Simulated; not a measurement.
## MoS$_{2}$: single-point calculation

MoS$_{2}$ (P-3m1, 6 atoms in the cell), computed with DFT PBE, scalar-relativistic, plane waves, PAW, no spin polarisation.

The structure derives from an entry of the Crystallography Open Database. It belongs to a series of runs on one base structure; here: the crystal opened by +0.50 A across the cut.

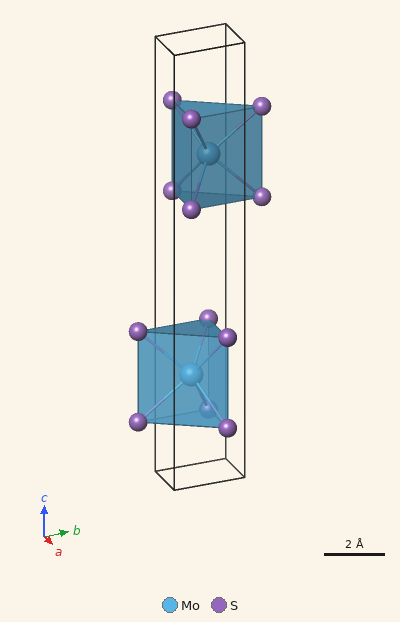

Figure 1. The structure (polyhedral view of the cell of the calculation, set on other vectors, seen slightly off an axis; polyhedra are completed across the faces of the cell). An atom can appear more than once, as a periodic image.

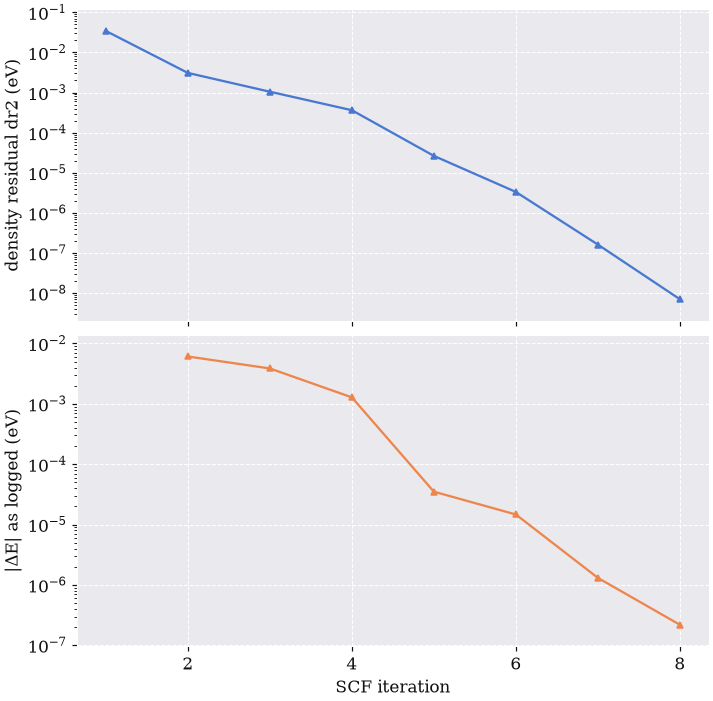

Figure 2. Convergence of the self-consistent field: density residual dr2 and size of the energy change against the SCF iteration. The residual falls at every step.

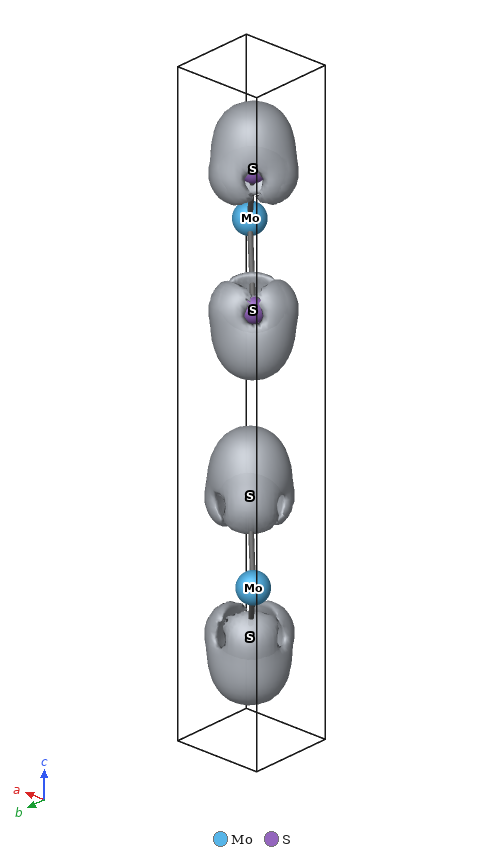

Figure 3. Isosurface of the ELF at 0.8 (grey), seen at an oblique angle. Only the valence region is drawn (cores and ρ < 0.01 e/Å³ removed). Sticks mark near contacts. The outline is the cell set on symmetry axes. Profiles from the grid: Mo–S (2.41 Å): the ELF is about 0.45 at the midpoint. In a PAW calculation such maps are meaningful between the atoms, not at the nuclei.

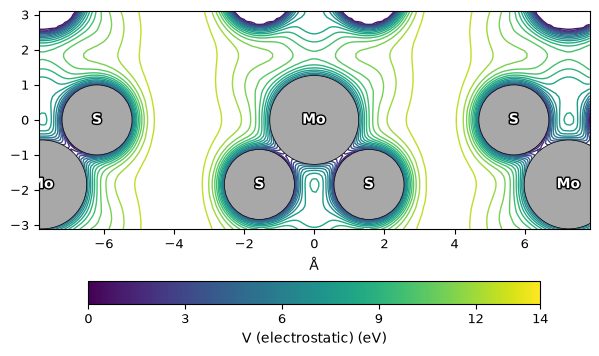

Figure 4. Electrostatic potential (local pseudopotential plus Hartree) felt by an electron on the (110) plane of the conventional cell. Grey discs, where drawn, cover atomic cores. The section cuts through Mo and S sites. Outside the cores the potential energy rises away from the atoms and is highest about 2.2 Å from the nearest atoms; outside the discs it spans about 12 eV, and its zero is arbitrary.

The input that produced these results follows, with the program's output.

**The input**
```yaml
crystal:
  lattice:
    - [-3.1855822414, 0.0, 0.0]
    - [-1.5927911207, -2.7587951469, 0.0]
    - [0.0, 0.0, 15.0104568311]
  atoms:
    - { symbol: Mo, position: [0.3333333333, 0.3333333333, 0.241672472] }
    - { symbol: Mo, position: [0.6666666667, 0.6666666667, 0.7250174159] }
    - { symbol: S, position: [0.3333333333, 0.3333333333, 0.6209195801] }
    - { symbol: S, position: [0.6666666667, 0.6666666667, 0.1375746361] }
    - { symbol: S, position: [0.3333333333, 0.3333333333, 0.8291152518] }
    - { symbol: S, position: [0.6666666667, 0.6666666667, 0.3457703078] }
basis:
  ecutwfc: 420
kpoints:
  mp_grid: { grid: [10, 10, 2] }
hamiltonian:
  xc: pbe
scf:
  occupations: { method: gaussian, width: 0.05 }
output:
  forces: true
  stress: true
  eigenvalues: true
  write_density: true
  write_potential: true
  elf: true
  volumetric_format: npy
```

Command:
```bash
dft run input.yaml --threads 2 --pin off --max-ram 5120MiB --backend cpu --events-out ev --progress --plain --runs-dir out
```

**Log**
```
Engine: dft, x86_64-unknown-linux-gnu
Pseudopotentials: kind: paw
Pseudopotential: Mo, paw, valence charge 14, recommended cutoff 420 eV (normal), Mo.paw
Pseudopotential: S, paw, valence charge 6, recommended cutoff 420 eV (normal), S.paw
Functional definition: PBE
  parameter kappa = 0.804
  parameter beta = 0.06672455060314922
  exchange = pbe_x(kappa = kappa, mu = beta*pi^2/3)
  correlation = pbe_c(beta = beta)
Crystal: 6 atoms, lattice volume = 131.917 Å³
Basis set: ecut = 420 eV, 2607 PW (Γ), exchange–correlation on 48×48×216 points (8 copies of the dense FFT grid, shifted against one another)
Bands: 32, of which v1, the nominal top of the filled ones, is band 26 counted from 1 (25 counted from 0)
Symmetry: 12 space group operations
Space group: P-3m1 (ITA 164), of the structure as read, at distance tolerance 5.1e-5 Å
k-points: 28 of 200
Non-local potential: Mo, projectors of the file, l = 0: 3, l = 1: 2, l = 2: 2, l = 3: 1
Non-local potential: S, projectors of the file, l = 0: 2, l = 1: 2, l = 2: 2
PAW form: soft (Blöchl's): semilocal exchange-correlation on the pseudo side does not see the compensation charge
PAW one-centre angular grid: Mo, 590 points (default); XC on 64 Gauss nodes
PAW one-centre angular grid: S, 110 points (default); XC on 64 Gauss nodes
Initial density: superposition of atomic densities (neutral atoms: chi_scale 0, normalization atom), corrected by the library's trained network
Initial wavefunctions: pseudopotential atomic-orbital guess
Functional: x = pbe(κ = 0.804, μ = 0.2195149727645171), c = pbe(β = 0.06672455060314922)
SCF iter   1: F=—  HF=-13525.629482 eV  |F-HF|=—  |Δ(HF+E_count)|=         —  Δρ=5.01e-3  dr2=3.44e-2  ethr=1.77e-3  ⟨swp⟩=8.0  Hψ=4494  notcnv=0
preconditioner: auto → Resta (q_TF=auto, 2.336 Å⁻¹)  ε∞=7.4  [insulator: Δε(μ)=1.574 eV  Ē_g=7.648 eV  σ=0.050 eV  W_gap=1.00  n_scr=28 (ndim 8)  ℏωp=19.4 eV  f_vac=0.195  D(μ)=0.00/eV (n_scr^D=0)  ε∞_Penn≈7.4]
SCF iter   2: F=—  HF=-13525.635576 eV  |F-HF|=—  |Δ(HF+E_count)|=   6.09e-3  Δρ=2.79e-3  dr2=3.09e-3  ethr=6.61e-5  ⟨swp⟩=1.5  Hψ=1156  notcnv=0  defer=14
SCF iter   3: F=—  HF=-13525.639440 eV  |F-HF|=—  |Δ(HF+E_count)|=   3.86e-3  Δρ=1.33e-3  dr2=1.05e-3  ethr=5.94e-6  ⟨swp⟩=2.2  Hψ=1283  notcnv=0  defer=14
SCF iter   4: F=—  HF=-13525.640721 eV  |F-HF|=—  |Δ(HF+E_count)|=   1.28e-3  Δρ=3.29e-4  dr2=3.63e-4  ethr=2.02e-6  ⟨swp⟩=2.0  Hψ=1267  notcnv=0  defer=14
SCF iter   5: F=—  HF=-13525.640686 eV  |F-HF|=—  |Δ(HF+E_count)|=   3.51e-5  Δρ=9.51e-5  dr2=2.64e-5  ethr=6.99e-7  ⟨swp⟩=2.0  Hψ=1148  notcnv=0  defer=14
SCF iter   6: F=—  HF=-13525.640700 eV  |F-HF|=—  |Δ(HF+E_count)|=   1.47e-5  Δρ=2.89e-5  dr2=3.33e-6  ethr=5.08e-8  ⟨swp⟩=2.0  Hψ=1240  notcnv=0  defer=14
SCF iter   7: F=—  HF=-13525.640702 eV  |F-HF|=—  |Δ(HF+E_count)|=   1.31e-6  Δρ=8.12e-6  dr2=1.62e-7  ethr=6.40e-9  ⟨swp⟩=2.0  Hψ=1263  notcnv=0  defer=14
SCF iter   8: F=-13525.640702 eV  HF=-13525.640702 eV  |F-HF|=1.72e-8  |Δ(HF+E_count)|=   2.19e-7  Δρ=2.11e-6  dr2=7.04e-9  ethr=1.92e-10  ⟨swp⟩=14.4  Hψ=7095  notcnv=0
SCF 1 converged in 8 iterations: F = -13525.640702 eV  dr2 = 7.04e-9
  greatest PAW one-centre occupation: 0.998 electrons in one spin orbital (limit 2), on the Mo atom at site 1 (counted from 0), in its partial waves of l = 0
SCF converged after 8 iterations
Free energy (F): -13525.640702 eV
Harris-Foulkes:  -13525.640702 eV  (|F-HF|=1.72e-8)
Internal energy: -13525.640702 eV  (E = F + TS)
E sigma→0 (E₀):  -13525.640702 eV
Fermi energy:    8.188886 eV
--- Per-component energies (eV) ---
  E_band       = -468.812590
  E_kinetic    = 1309.738881
  E_local      = -6045.930293  (includes V_loc(G=0)·N_el)
  E_nonlocal   = 398.125873
  E_hartree    = 2492.239475
  E_xc         = -756.073758
  E_vxc        = -808.691012  (∫ρ·V_xc dr)
  E_paw        = -8802.937821  (= ΣΔE_a)
  E_vpaw       = -306.531963  (= ΣTr[D̂ρ^β])
  E_aug_tail   = 0.000085  (compensation charges beyond the density's cutoff)
  E_ewald      = -2120.803144
  E_smearing   = -0.000000  (= −TS)
  E_closure    = 0.000000  (closes the sum)
  Σ components = -13525.640702   (vs F -13525.640702, Δ=0.00e0)
--- Forces (eV/Å), atoms counted from 1 ---
  atom   1  Mo     0.00000000    -0.00000000    -0.00167077
  atom   2  Mo     0.00000000     0.00000000     0.00167077
  atom   3  S     -0.00000000     0.00000000     0.00370357
  atom   4  S      0.00000000    -0.00000000     0.00080744
  atom   5  S      0.00000000     0.00000000    -0.00080744
  atom   6  S      0.00000000     0.00000000    -0.00370357
  max |Σ_I F_I| component: 9.25e-18 eV/Å
--- Stress (GPa, compression-positive) ---
       -0.045138       0.000000       0.000000
       -0.000000      -0.045138       0.000000
        0.000000      -0.000000      -0.020787
  P = ⅓ Tr σ = -0.0370 GPa (-0.370 kbar)
--- Band table (eV; the first three rows and the last of 28) ---
  k-point 0: bands = ["-53.6748", "-53.6748", "-27.8090", "-27.8090", "-27.6054", "-27.6054", "-27.6053", "-27.6053", "-6.8846", "-6.8662", "-5.5880", "-5.5544", "1.5303", "1.6853", "4.5904", "4.5904", "4.5910", "4.5910", "5.1743", "5.6930", "5.6930", "5.6950", "5.6950", "5.7134", "7.0291", "7.3970", "9.9503", "9.9503", "9.9520", "9.9520", "10.1942", "10.1942"]
  k-point 1: bands = ["-53.6748", "-53.6748", "-27.8090", "-27.8090", "-27.6054", "-27.6054", "-27.6053", "-27.6053", "-6.8799", "-6.8709", "-5.5791", "-5.5632", "1.5771", "1.6341", "4.5906", "4.5906", "4.5909", "4.5909", "5.3455", "5.4961", "5.6935", "5.6935", "5.6946", "5.6946", "7.1940", "7.2835", "9.9507", "9.9507", "9.9515", "9.9515", "10.1966", "10.1966"]
  k-point 2: bands = ["-53.6713", "-53.6713", "-27.8020", "-27.8020", "-27.6413", "-27.6413", "-27.6135", "-27.6135", "-6.7386", "-6.7204", "-5.5272", "-5.4953", "1.6959", "1.8496", "4.2723", "4.2738", "4.6881", "4.7424", "4.7434", "4.9257", "5.4659", "5.4682", "5.9667", "6.2293", "6.9863", "7.2678", "9.7664", "9.7779", "9.8072", "9.9047", "10.0317", "10.0442"]
  k-point 27: bands = ["-53.6339", "-53.6339", "-27.8972", "-27.8972", "-27.8162", "-27.8162", "-27.7270", "-27.7270", "-4.7992", "-4.7976", "-4.6962", "-4.6946", "1.8918", "1.8973", "2.3925", "2.3994", "3.3981", "3.4021", "3.7327", "3.7467", "4.2339", "4.2562", "5.1668", "5.1823", "7.0600", "7.0671", "8.9882", "8.9925", "10.2576", "10.3140", "10.5717", "10.5890"]
```

**Key numbers**

```json
{"quantity": "outcome", "value": "converged"}
{"quantity": "space group (tolerance 0.01 Å)", "value": "P-3m1 (164)"}
{"quantity": "electrons treated", "value": "52"}
{"quantity": "free energy", "value": "−13525.6407 eV"}
{"quantity": "Fermi energy", "value": "8.189 eV"}
{"quantity": "gap on the k-point mesh", "value": "1.59 eV"}
{"quantity": "pressure", "value": "−0.04 GPa"}
{"quantity": "largest force (length of the vector)", "value": "0.004 eV/Å"}
{"quantity": "hardware", "value": "2 threads of Oxide Virtual Turin-like (Zen 5), 32 GiB of memory available, shared host"}
{"quantity": "wall time", "value": "2.8 s (CPU time 5.2 s)"}
{"quantity": "peak memory", "value": "0.47 GiB"}
```
